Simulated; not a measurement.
# Charge state 0 of Bi_F in KF (Fm-3m)

Aim: the structure, spin and electronic states of Bi_F in KF (Fm-3m) with charge 0. The model is a cell of 54 host atoms with 1 F taken out and 1 Bi put in.

Calculated with an electronic-structure code; plane-wave PAW DFT, PBEsol; relaxation and single points of a defect supercell.

**1. The structure**

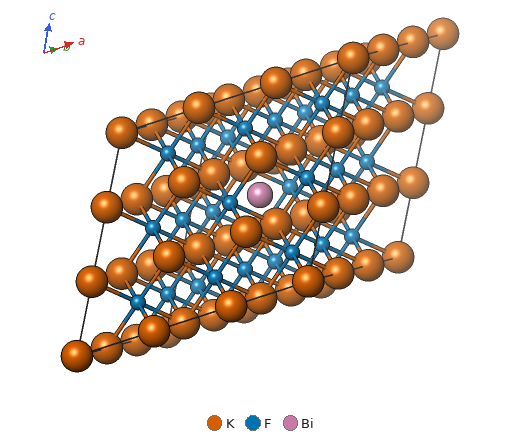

The starting structure, seen slightly off an axis (potassium orange, fluorine blue, bismuth pink). Bonds to atoms that aren't drawn are left out. Some periodic images of atoms are drawn too.

The cell holds 54 atoms: 27 K, 26 F and 1 Bi. Cell: a = 11.262 Å, b = 11.262 Å, c = 11.262 Å, α = 60.0°, β = 60.0°, γ = 60.0°. It derives from KF (space group Fm-3m). Nearest the centre at fractional (0.500, 0.500, 0.500): Bi28 at 0.00 Å, K29 at 2.65 Å, K35 at 2.65 Å, K51 at 2.65 Å, K47 at 2.65 Å, K45 at 2.65 Å, K33 at 2.65 Å, F12 at 3.75 Å.

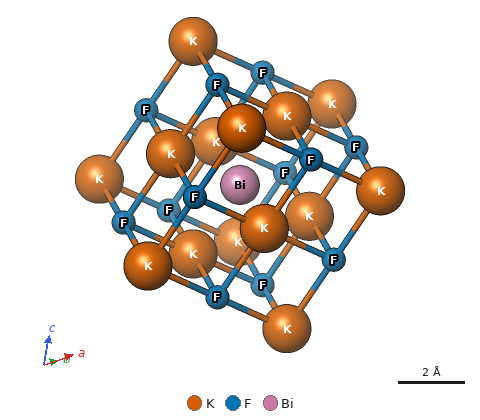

The atoms within 5 Å of the centre.

Screening for the image-charge correction: ε∞ = 2.02, ε0 = 6.21, from a response run on this crystal (DFPT, PBEsol) at that run's own cell.

The cell's shortest repeat is 11.3 Å.

The run is spin-polarised, with the moment locked to 2 μB.

**2. Geometry, PBEsol**

Each atom starts 0.05 Å or so off its site in a random direction: a symmetric start keeps its symmetry, and would miss off-centre moves and Jahn–Teller distortions. Forces are taken at one point at (¼, ¼, ¼). The moment is locked at 2 μB to get this spin state; other moments, where tried, are runs of their own.

Input file q0_M2.relax/input.yaml:

```yaml
crystal:
  lattice:
    - [0.0, 7.9632402, 7.9632402]
    - [7.9632402, 0.0, 7.9632402]
    - [7.9632402, 7.9632402, 0.0]
  atoms:
    - { symbol: K, position: [0.0, 0.0, 0.0] }
    - { symbol: F, position: [0.16666667, 0.16666667, 0.16666667] }
    - { symbol: K, position: [0.0, 0.0, 0.33333333] }
    - { symbol: F, position: [0.16666667, 0.16666667, 0.5] }
    - { symbol: K, position: [0.0, 0.0, 0.66666667] }
    - { symbol: F, position: [0.16666667, 0.16666667, 0.83333333] }
    - { symbol: K, position: [0.0, 0.33333333, 0.0] }
    - { symbol: F, position: [0.16666667, 0.5, 0.16666667] }
    - { symbol: K, position: [0.0, 0.33333333, 0.33333333] }
    - { symbol: F, position: [0.16666667, 0.5, 0.5] }
    - { symbol: K, position: [0.0, 0.33333333, 0.66666667] }
    - { symbol: F, position: [0.16666667, 0.5, 0.83333333] }
    - { symbol: K, position: [0.0, 0.66666667, 0.0] }
    - { symbol: F, position: [0.16666667, 0.83333333, 0.16666667] }
    - { symbol: K, position: [0.0, 0.66666667, 0.33333333] }
    - { symbol: F, position: [0.16666667, 0.83333333, 0.5] }
    - { symbol: K, position: [0.0, 0.66666667, 0.66666667] }
    - { symbol: F, position: [0.16666667, 0.83333333, 0.83333333] }
    - { symbol: K, position: [0.33333333, 0.0, 0.0] }
    - { symbol: F, position: [0.5, 0.16666667, 0.16666667] }
    - { symbol: K, position: [0.33333333, 0.0, 0.33333333] }
    - { symbol: F, position: [0.5, 0.16666667, 0.5] }
    - { symbol: K, position: [0.33333333, 0.0, 0.66666667] }
    - { symbol: F, position: [0.5, 0.16666667, 0.83333333] }
    - { symbol: K, position: [0.33333333, 0.33333333, 0.0] }
    - { symbol: F, position: [0.5, 0.5, 0.16666667] }
    - { symbol: K, position: [0.33333333, 0.33333333, 0.33333333] }
    - { symbol: Bi, position: [0.5, 0.5, 0.5] }
    - { symbol: K, position: [0.33333333, 0.33333333, 0.66666667] }
    - { symbol: F, position: [0.5, 0.5, 0.83333333] }
    - { symbol: K, position: [0.33333333, 0.66666667, 0.0] }
    - { symbol: F, position: [0.5, 0.83333333, 0.16666667] }
    - { symbol: K, position: [0.33333333, 0.66666667, 0.33333333] }
    - { symbol: F, position: [0.5, 0.83333333, 0.5] }
    - { symbol: K, position: [0.33333333, 0.66666667, 0.66666667] }
    - { symbol: F, position: [0.5, 0.83333333, 0.83333333] }
    - { symbol: K, position: [0.66666667, 0.0, 0.0] }
    - { symbol: F, position: [0.83333333, 0.16666667, 0.16666667] }
    - { symbol: K, position: [0.66666667, 0.0, 0.33333333] }
    - { symbol: F, position: [0.83333333, 0.16666667, 0.5] }
    - { symbol: K, position: [0.66666667, 0.0, 0.66666667] }
    - { symbol: F, position: [0.83333333, 0.16666667, 0.83333333] }
    - { symbol: K, position: [0.66666667, 0.33333333, 0.0] }
    - { symbol: F, position: [0.83333333, 0.5, 0.16666667] }
    - { symbol: K, position: [0.66666667, 0.33333333, 0.33333333] }
    - { symbol: F, position: [0.83333333, 0.5, 0.5] }
    - { symbol: K, position: [0.66666667, 0.33333333, 0.66666667] }
    - { symbol: F, position: [0.83333333, 0.5, 0.83333333] }
    - { symbol: K, position: [0.66666667, 0.66666667, 0.0] }
    - { symbol: F, position: [0.83333333, 0.83333333, 0.16666667] }
    - { symbol: K, position: [0.66666667, 0.66666667, 0.33333333] }
    - { symbol: F, position: [0.83333333, 0.83333333, 0.5] }
    - { symbol: K, position: [0.66666667, 0.66666667, 0.66666667] }
    - { symbol: F, position: [0.83333333, 0.83333333, 0.83333333] }
  host:
    repeats: [3, 3, 3]
    atoms:
      - { symbol: K, position: [0.0, 0.0, 0.0] }
      - { symbol: F, position: [0.5, 0.5, 0.5] }
basis:
  ecutwfc: 420
  xc_grid: 2
hamiltonian:
  xc: pbesol
  pseudopotentials: { kind: paw, paw: { folder: soft_1 }, xc_functional: pbe }
kpoints:
  mp_grid: { grid: [1, 1, 1], shift: [0.25, 0.25, 0.25] }
magnetization:
  spin_polarized: true
  initial_magnetization: 2
  spin_locking: { lock_magnetization: hard }
scf:
  occupations: { method: fixed }
  max_iter: 100
output:
  forces: true
  charged_corrections:
    epsilon: 2.02
    static_epsilon: 6.21
    defect_position: [0.5, 0.5, 0.5]
relax:
  f_tol: 0.02
  max_steps: 80
  random_displacement: { amplitude: 0.05, seed: 1372 }
checkpoint:
  write: "../q0_M2.relax.run"
  compress: false
  write_wavefunctions: true
  write_every: 100000
```

Launch:

```
> dft run input.yaml --threads 4 --pin off --max-ram 7536MiB --backend cpu --events-out ev --progress --plain --runs-dir out
```

Numbers of over 12 decimals in the logs are rounded to 6 here.

Log:

```text
[... repeated set-up lines and file paths are left out, and long positions are rounded to six places ...]
Engine: dft, x86_64-unknown-linux-gnu
Pseudopotentials: kind: paw
Pseudopotential: K, paw, valence charge 9, recommended cutoff 420 eV (normal), soft_1/K.paw
Pseudopotential: F, paw, valence charge 7, recommended cutoff 420 eV (normal), soft_1/F.paw
Pseudopotential: Bi, paw, valence charge 15, recommended cutoff 420 eV (normal), soft_1/Bi.paw
Functional definition: PBEsol
  exchange = pbesol_x
  correlation = pbesol_c
Crystal: 54 atoms, lattice volume = 1009.949 Å³
Basis set: ecut = 420 eV, 19795 PW (Γ), exchange–correlation on 160×160×160 points (8 copies of the dense FFT grid, shifted against one another)
Bands: 275, of which v1, the nominal top of the filled ones, is band 220 counted from 1 (219 counted from 0)
Symmetry: 1 space group operations
k-points: 1
Non-local potential: K, projectors of the file, l = 0: 3, l = 1: 2, l = 2: 2
Non-local potential: F, projectors of the file, l = 0: 2, l = 1: 2, l = 2: 1
Non-local potential: Bi, projectors of the file, l = 0: 2, l = 1: 2, l = 2: 2, l = 3: 1
PAW form: soft (Blöchl's): semilocal exchange-correlation on the pseudo side does not see the compensation charge
PAW frozen core: K, regenerated for the run's functional, and the local potential with it (the file was generated under x = pbe(κ = 0.804, μ = 0.219515), c = pbe(β = 0.066725))
PAW frozen core: F, regenerated for the run's functional, and the local potential with it (the file was generated under x = pbe(κ = 0.804, μ = 0.219515), c = pbe(β = 0.066725))
PAW frozen core: Bi, regenerated for the run's functional, and the local potential with it (the file was generated under x = pbe(κ = 0.804, μ = 0.219515), c = pbe(β = 0.066725))
PAW one-centre angular grid: K, 110 points (default); XC on 64 Gauss nodes
PAW one-centre angular grid: F, 110 points (default); XC on 64 Gauss nodes
PAW one-centre angular grid: Bi, 590 points (default); XC on 64 Gauss nodes
Initial density: superposition of atomic densities (chi_scale 0.1, normalization cell, long waves kept (reshape's long-wave potential 0.50 eV rms))
Starting moments: Σ|m| = 2 μB on 54 of 54 sites
Initial wavefunctions: pseudopotential atomic-orbital guess
Functional: x = pbesol(κ = 0.804, μ = 0.123457), c = pbesol(β = 0.046)
SCF iter   1: F=—  HF=-74161.769944 eV  |F-HF|=—  |Δ(HF+E_count)|=         —  Δρ=1.19e-1 (↑1.14e-1 ↓1.19e-1)  dr2=5.52e2  dr2_m=5.14e-1  M=2.000 μB ∫|m|=2.128 μB  β_m=0.30  ethr=3.10e-3  ⟨swp⟩=7.0  Hψ=1840  notcnv=0  defer=100
preconditioner: auto → Resta (q_TF=auto, 2.375 Å⁻¹)  ε∞=3.4  [insulator: Δε(μ)=0.056 eV  Ē_g=14.740 eV  n_scr=258 (ndim 8)  ℏωp=22.7 eV  f_vac=0.000  ε∞_Penn≈3.4]
spin=Collinear: Resta preconditioning applied to the charge; magnetization (m = ρ↑ − ρ↓) channel mixes plain (no charge-response kernel on spin).
SCF iter   2: F=—  HF=-74054.800391 eV  |F-HF|=—  |Δ(HF+E_count)|=    1.07e2  Δρ=2.15e-2 (↑2.02e-2 ↓2.15e-2)  dr2=2.35e1  dr2_m=2.94e-1  M=2.000 μB ∫|m|=2.164 μB  β_m=0.31  ethr=3.10e-3  ⟨swp⟩=4.0  Hψ=1214  notcnv=0  defer=104
SCF iter   3: F=—  HF=-74050.557137 eV  |F-HF|=—  |Δ(HF+E_count)|=    4.24e0  Δρ=1.42e-2 (↑1.31e-2 ↓1.42e-2)  dr2=9.32e0  dr2_m=1.64e-1  M=2.000 μB ∫|m|=2.140 μB  β_m=0.56  ethr=3.10e-3  ⟨swp⟩=3.0  Hψ=1039  notcnv=0  defer=103
SCF iter   4: F=—  HF=-74048.767194 eV  |F-HF|=—  |Δ(HF+E_count)|=    1.79e0  Δρ=6.64e-3 (↑5.29e-3 ↓6.64e-3)  dr2=1.14e0  dr2_m=2.45e-2  M=2.000 μB ∫|m|=2.073 μB  β_m=0.53  ethr=2.12e-3  ⟨swp⟩=2.5  Hψ=1039  notcnv=0  defer=105
SCF iter   5: F=—  HF=-74048.764290 eV  |F-HF|=—  |Δ(HF+E_count)|=   2.90e-3  Δρ=2.64e-3 (↑2.22e-3 ↓2.64e-3)  dr2=1.83e-1  dr2_m=5.05e-3  M=2.000 μB ∫|m|=2.055 μB  β_m=0.75  ethr=2.59e-4  ⟨swp⟩=2.0  Hψ=930  notcnv=0  defer=106
SCF iter   6: F=—  HF=-74048.890900 eV  |F-HF|=—  |Δ(HF+E_count)|=   1.27e-1  Δρ=8.93e-4 (↑8.81e-4 ↓8.93e-4)  dr2=2.24e-2  dr2_m=1.51e-4  M=2.000 μB ∫|m|=2.042 μB  β_m=0.71  ethr=4.15e-5  ⟨swp⟩=3.0  Hψ=844  notcnv=0  defer=106
SCF iter   7: F=—  HF=-74048.902924 eV  |F-HF|=—  |Δ(HF+E_count)|=   1.20e-2  Δρ=3.26e-4 (↑2.71e-4 ↓3.26e-4)  dr2=3.32e-3  dr2_m=9.14e-5  M=2.000 μB ∫|m|=2.041 μB  β_m=0.79  ethr=5.09e-6  ⟨swp⟩=2.0  Hψ=891  notcnv=0  defer=106
SCF iter   8: F=—  HF=-74048.908594 eV  |F-HF|=—  |Δ(HF+E_count)|=   5.67e-3  Δρ=3.19e-4 (↑1.93e-4 ↓3.19e-4)  dr2=2.22e-3  dr2_m=1.54e-4  M=2.000 μB ∫|m|=2.041 μB  β_m=0.69  ethr=7.54e-7  ⟨swp⟩=2.5  Hψ=886  notcnv=0  defer=106
SCF iter   9: F=—  HF=-74048.909031 eV  |F-HF|=—  |Δ(HF+E_count)|=   4.37e-4  Δρ=1.97e-4 (↑5.54e-5 ↓1.97e-4)  dr2=7.35e-4  dr2_m=8.60e-5  M=2.000 μB ∫|m|=2.041 μB  β_m=0.84  ethr=5.05e-7  ⟨swp⟩=2.5  Hψ=832  notcnv=0  defer=106
SCF iter  10: F=—  HF=-74048.909177 eV  |F-HF|=—  |Δ(HF+E_count)|=   1.46e-4  Δρ=1.11e-4 (↑2.78e-5 ↓1.11e-4)  dr2=2.26e-4  dr2_m=2.89e-5  M=2.000 μB ∫|m|=2.042 μB  β_m=0.92  ethr=1.67e-7  ⟨swp⟩=2.5  Hψ=1020  notcnv=0  defer=106
SCF iter  11: F=—  HF=-74048.909217 eV  |F-HF|=—  |Δ(HF+E_count)|=   4.00e-5  Δρ=9.37e-5 (↑3.79e-5 ↓9.37e-5)  dr2=1.64e-4  dr2_m=1.82e-5  M=2.000 μB ∫|m|=2.042 μB  β_m=0.90  ethr=5.14e-8  ⟨swp⟩=2.5  Hψ=944  notcnv=0  defer=106
SCF iter  12: F=—  HF=-74048.909234 eV  |F-HF|=—  |Δ(HF+E_count)|=   1.75e-5  Δρ=6.91e-5 (↑8.87e-6 ↓6.91e-5)  dr2=8.47e-5  dr2_m=1.17e-5  M=2.000 μB ∫|m|=2.043 μB  β_m=0.74  ethr=3.72e-8  ⟨swp⟩=2.5  Hψ=1052  notcnv=0  defer=106
SCF iter  13: F=-74048.909284 eV  HF=-74048.909290 eV  |F-HF|=5.78e-6  |Δ(HF+E_count)|=   5.57e-5  Δρ=4.51e-5 (↑1.98e-5 ↓4.51e-5)  dr2=3.87e-5  dr2_m=4.91e-6  M=2.000 μB ∫|m|=2.044 μB  β_m=0.97  ethr=1.93e-8  ⟨swp⟩=3.5  Hψ=1278  notcnv=0  defer=106
SCF iter  14: F=-74048.909309 eV  HF=-74048.909319 eV  |F-HF|=9.37e-6  |Δ(HF+E_count)|=   2.86e-5  Δρ=4.42e-5 (↑9.56e-6 ↓4.42e-5)  dr2=3.64e-5  dr2_m=4.56e-6  M=2.000 μB ∫|m|=2.044 μB  β_m=0.99  ethr=8.79e-9  ⟨swp⟩=3.5  Hψ=1324  notcnv=0  defer=106
SCF iter  15: F=-74048.909328 eV  HF=-74048.909331 eV  |F-HF|=2.80e-6  |Δ(HF+E_count)|=   1.21e-5  Δρ=1.78e-5 (↑1.30e-5 ↓1.78e-5)  dr2=6.70e-6  dr2_m=3.45e-7  M=2.000 μB ∫|m|=2.044 μB  β_m=0.96  ethr=2.27e-9  ⟨swp⟩=2.0  Hψ=2108  notcnv=0
SCF iter  16: F=-74048.909332 eV  HF=-74048.909334 eV  |F-HF|=1.47e-6  |Δ(HF+E_count)|=   2.74e-6  Δρ=1.04e-5 (↑8.72e-6 ↓1.04e-5)  dr2=2.36e-6  dr2_m=8.34e-8  M=2.000 μB ∫|m|=2.045 μB  β_m=0.83  ethr=1.52e-9  ⟨swp⟩=5.0  Hψ=1821  notcnv=0
SCF iter  17: F=-74048.909333 eV  HF=-74048.909334 eV  |F-HF|=8.32e-8  |Δ(HF+E_count)|=   1.21e-8  Δρ=4.80e-6 (↑2.36e-6 ↓4.80e-6)  dr2=4.69e-7  dr2_m=4.26e-8  M=2.000 μB ∫|m|=2.045 μB  ethr=5.36e-10  ⟨swp⟩=4.5  Hψ=1687  notcnv=0
[...]
relax step   2: F+E_penalty+E_count = -74051.70904652 eV  Δ(F+E_penalty+E_count) = -2.800e0 eV  max|allowed force component| = 1.873e0 eV/Å  Δτ_max = 0.1950 Å  (10 SCF iters, dr2 threshold 1.00e-4 eV, accepted)
relax step   3: F+E_penalty+E_count = -74053.07495753 eV  Δ(F+E_penalty+E_count) = -1.366e0 eV  max|allowed force component| = 4.341e-1 eV/Å  Δτ_max = 0.1905 Å  (7 SCF iters, dr2 threshold 1.00e-4 eV, accepted)
relax step   4: F+E_penalty+E_count = -74053.24717405 eV  Δ(F+E_penalty+E_count) = -1.722e-1 eV  max|allowed force component| = 1.321e-1 eV/Å  Δτ_max = 0.0728 Å  (9 SCF iters, dr2 threshold 1.18e-5 eV, accepted)
relax step   5: F+E_penalty+E_count = -74053.25734688 eV  Δ(F+E_penalty+E_count) = -1.017e-2 eV  max|allowed force component| = 2.921e-2 eV/Å  Δτ_max = 0.0247 Å  (9 SCF iters, dr2 threshold 1.09e-6 eV, accepted)
relax step   6: F+E_penalty+E_count = -74053.24309316 eV  Δ(F+E_penalty+E_count) = +1.425e-2 eV  max|allowed force component| = 6.346e-2 eV/Å  Δτ_max = 0.0693 Å  (11 SCF iters, rejected (line search))
relax step   7: F+E_penalty+E_count = -74053.26124357 eV  Δ(F+E_penalty+E_count) = -3.897e-3 eV  max|allowed force component| = 2.206e-2 eV/Å  Δτ_max = 0.0219 Å  (10 SCF iters, accepted)
SCF iter   1: F=—  HF=-74053.263430 eV  |F-HF|=—  |Δ(HF+E_count)|=         —  Δρ=5.78e-4 (↑5.14e-4 ↓5.78e-4)  dr2=1.03e-2  dr2_m=2.31e-4  M=2.000 μB ∫|m|=2.056 μB  β_m=0.30  ethr=3.00e-5  ⟨swp⟩=5.0  Hψ=932  notcnv=0  defer=106
SCF iter   2: F=—  HF=-74053.261504 eV  |F-HF|=—  |Δ(HF+E_count)|=   1.93e-3  Δρ=3.94e-4 (↑3.29e-4 ↓3.94e-4)  dr2=4.61e-3  dr2_m=1.47e-4  M=2.000 μB ∫|m|=2.056 μB  β_m=0.59  ethr=2.35e-6  ⟨swp⟩=2.0  Hψ=673  notcnv=0  defer=106
SCF iter   3: F=—  HF=-74053.260339 eV  |F-HF|=—  |Δ(HF+E_count)|=   1.17e-3  Δρ=1.08e-4 (↑5.01e-5 ↓1.08e-4)  dr2=2.32e-4  dr2_m=2.73e-5  M=2.000 μB ∫|m|=2.056 μB  β_m=0.77  ethr=1.05e-6  ⟨swp⟩=2.5  Hψ=803  notcnv=0  defer=106
SCF iter   4: F=—  HF=-74053.260443 eV  |F-HF|=—  |Δ(HF+E_count)|=   1.04e-4  Δρ=8.15e-5 (↑5.76e-5 ↓8.15e-5)  dr2=1.44e-4  dr2_m=9.92e-6  M=2.000 μB ∫|m|=2.056 μB  β_m=0.77  ethr=5.27e-8  ⟨swp⟩=2.5  Hψ=921  notcnv=0  defer=102
SCF iter   5: F=—  HF=-74053.260451 eV  |F-HF|=—  |Δ(HF+E_count)|=   8.67e-6  Δρ=4.12e-5 (↑2.10e-5 ↓4.12e-5)  dr2=3.52e-5  dr2_m=3.30e-6  M=2.000 μB ∫|m|=2.056 μB  β_m=0.88  ethr=3.27e-8  ⟨swp⟩=2.5  Hψ=921  notcnv=0  defer=100
SCF iter   6: F=—  HF=-74053.261917 eV  |F-HF|=—  |Δ(HF+E_count)|=   1.47e-3  Δρ=1.07e-5 (↑6.90e-6 ↓1.07e-5)  dr2=2.76e-6  dr2_m=1.50e-7  M=2.000 μB ∫|m|=2.056 μB  β_m=0.89  ethr=8.00e-9  ⟨swp⟩=3.0  Hψ=1138  notcnv=0  defer=99
SCF iter   7: F=—  HF=-74053.261917 eV  |F-HF|=—  |Δ(HF+E_count)|=   3.58e-7  Δρ=5.27e-6 (↑5.16e-6 ↓5.27e-6)  dr2=6.98e-7  dr2_m=2.55e-9  M=2.000 μB ∫|m|=2.056 μB  β_m=0.75  ethr=6.27e-10  ⟨swp⟩=2.5  Hψ=1014  notcnv=0  defer=100
iter 8 did not close the SCF: its close was put off for a magnetic moment that had not settled (scf_convergence_deferred on its scf_iter line)
SCF iter   8: F=-74053.261917 eV  HF=-74053.261917 eV  |F-HF|=7.42e-10  |Δ(HF+E_count)|=   1.45e-7  Δρ=1.31e-6 (↑9.21e-7 ↓1.31e-6)  dr2=5.88e-8  dr2_m=2.62e-9  M=2.000 μB ∫|m|=2.056 μB  β_m=0.80  ethr=2.27e-11  ⟨swp⟩=2.0  Hψ=1554  notcnv=0
SCF iter   9: F=-74053.261917 eV  HF=-74053.261917 eV  |F-HF|=1.67e-9  |Δ(HF+E_count)|=   1.92e-8  Δρ=3.07e-7 (↑2.60e-7 ↓3.07e-7)  dr2=4.19e-9  dr2_m=5.65e-11  M=2.000 μB ∫|m|=2.056 μB  ethr=1.34e-11  ⟨swp⟩=1.5  Hψ=1715  notcnv=0
SCF 8 converged in 9 iterations: F = -74053.261917 eV  dr2 = 4.19e-9
relax step   8: F+E_penalty+E_count = -74053.26191720 eV  Δ(F+E_penalty+E_count) = -6.736e-4 eV  max|allowed force component| = 9.548e-3 eV/Å  Δτ_max = 0.0158 Å  (9 SCF iters, accepted)
NSCF: frozen V_eff on 1 k-points
the band table was solved once a step of the walk had ended and its energy, with any forces and stress, was formed, with the checks that follow a solve (2363 applications of the Hamiltonian). They found nothing against the state; [...]
SCF converged after 9 iterations
Stability checked in part: among states of this total moment the steps that led to this state did not find it unstable. No probe was made; neither looks for a lower state of another moment (fixed_total_moment; see scf.lower_state_search)
Magnetization: 2.0000 μB (221.0000 up, 219.0000 down)
Absolute magnetization: 2.0683 μB (∫|ρ↑−ρ↓|, with the PAW one-centre terms)
Spin contamination: 0.0045 ħ² per cell (⟨S²⟩ above its minimum at these occupations)
Per-site moments (μB) at R_I (Å): [(0.000187298, 1.034873), (-1.0368844282375926e-6, 1.090044), (6.693866697869098e-5, 1.083826), [... 51 left out ...]
Free energy (F): -74053.261917 eV
Harris-Foulkes:  -74053.261917 eV  (|F-HF|=1.67e-9)
Internal energy: -74053.261917 eV  (E = F + TS)
E sigma→0 (E₀):  -74053.261917 eV
Fermi energy:    5.822474 (↑ 5.399167, ↓ 5.822474) eV
--- Per-component energies (eV) ---
  E_band       = -3301.204756
  E_kinetic    = 12309.942845
  E_local      = -30303.731362  (includes V_loc(G=0)·N_el)
  E_nonlocal   = 3049.118749
  E_hartree    = 10892.271268
  E_xc         = -5769.168605
  E_vxc        = -7155.752637  (∫ρ·V_xc dr)
  E_paw        = -36230.524374  (= ΣΔE_a)
  E_vpaw       = -2985.342912  (= ΣTr[D̂ρ^β])
  E_aug_tail   = 0.018256  (compensation charges beyond the density's cutoff)
  E_ewald      = -28005.294900
  E_core_change = 4.106206  (= ΣΔE_core)
  E_smearing   = -0.000000  (= −TS)
  E_closure    = -0.000000  (closes the sum)
  Σ components = -74053.261917   (vs F -74053.261917, Δ=0.00e0)
--- Forces (eV/Å), atoms counted from 1 ---
  atom   1  K     -0.00083497    -0.00107854     0.00014772
  atom   2  F      0.00131399     0.00127442    -0.00166761
  [... 9 atoms left out ...]
  atom  12  F     -0.00001799    -0.00268802    -0.00368994
  [... 15 atoms left out ...]
  atom  28  Bi     0.00124311    -0.00129292     0.00088156
  atom  29  K      0.00424252     0.00312110     0.00175589
  atom  30  F     -0.00073959    -0.00259263     0.00282708
  [... 1 atom left out ...]
  atom  32  F      0.00143677     0.00169317     0.00355590
  atom  33  K      0.00066819    -0.00418430     0.00353490
  [... 1 atom left out ...]
  atom  35  K      0.00311970     0.00005968    -0.00299722
  [... 9 atoms left out ...]
  atom  45  K     -0.00210115    -0.00010630     0.00301819
  [... 1 atom left out ...]
  atom  47  K      0.00099551     0.00650962    -0.00318816
  [... 3 atoms left out ...]
  atom  51  K     -0.00348285    -0.00454007    -0.00279342
  [... 3 atoms left out ...]
  max |Σ_I F_I| component: 9.48e-6 eV/Å
--- Band table (eV) ---
  k-point 0 ↑: bands = ["-24.1114", "-24.0826", "-24.0675", "-24.0673", [... 267 left out ...] "12.4796", "12.5484", "12.5512", "12.5845"]
  k-point 0 ↓: bands = ["-24.1022", "-24.0718", "-24.0539", "-24.0535", [... 267 left out ...] "12.5013", "12.5952", "12.5954", "12.6382"]
--- Relaxed structure (8 steps of the walk, 7 accepted, 0 SCFs on fresh bases) ---
  F+E_penalty+E_count = -74053.26191720 eV   max|allowed force component| = 9.548e-3 eV/Å
  atoms:
    - { symbol: K, position: [-3.915065843683441e-5, -0.000231, -0.000210] }
    - { symbol: F, position: [0.166333, 0.166314, 0.166027] }
    [... 9 atoms left out ...]
    - { symbol: F, position: [0.164206, 0.499912, 0.835553] }
    [... 15 atoms left out ...]
    - { symbol: Bi, position: [0.500013, 0.499705, 0.499773] }
    - { symbol: K, position: [0.308106, 0.307890, 0.687678] }
    - { symbol: F, position: [0.499417, 0.499202, 0.843404] }
    [... 1 atom left out ...]
    - { symbol: F, position: [0.499699, 0.835586, 0.163937] }
    - { symbol: K, position: [0.307860, 0.687775, 0.308109] }
    [... 1 atom left out ...]
    - { symbol: K, position: [0.311854, 0.691825, 0.691485] }
    [... 9 atoms left out ...]
    - { symbol: K, position: [0.687927, 0.307801, 0.307919] }
    [... 1 atom left out ...]
    - { symbol: K, position: [0.692033, 0.311761, 0.691468] }
    [... 3 atoms left out ...]
    - { symbol: K, position: [0.691715, 0.691755, 0.311811] }
    [... 3 atoms left out ...]
```

The job ended after 2.9 min (4 threads of Intel Xeon Platinum 8488C (Sapphire Rapids), shared host; peak memory 3.2 GiB; 11 min of CPU time).

(Continued in part 2 of 2.)

[Logs are printed without paths, hosts, clocks, repeated set-up lines and the standing remarks that a program may print on its own settings, such as how far it seeks lower states.]

[Hosts, paths, dates, database ids (printed as entryN), source tags and the programs' standing remarks are cut or masked in the printed files.]

[A defect's name tells the site on which it was built; relaxed atoms can leave that site.]

[For some hosts the program warned that the k-mesh of the response run may be too coarse for force constants and the static dielectric constant; such warnings are not shown here.]
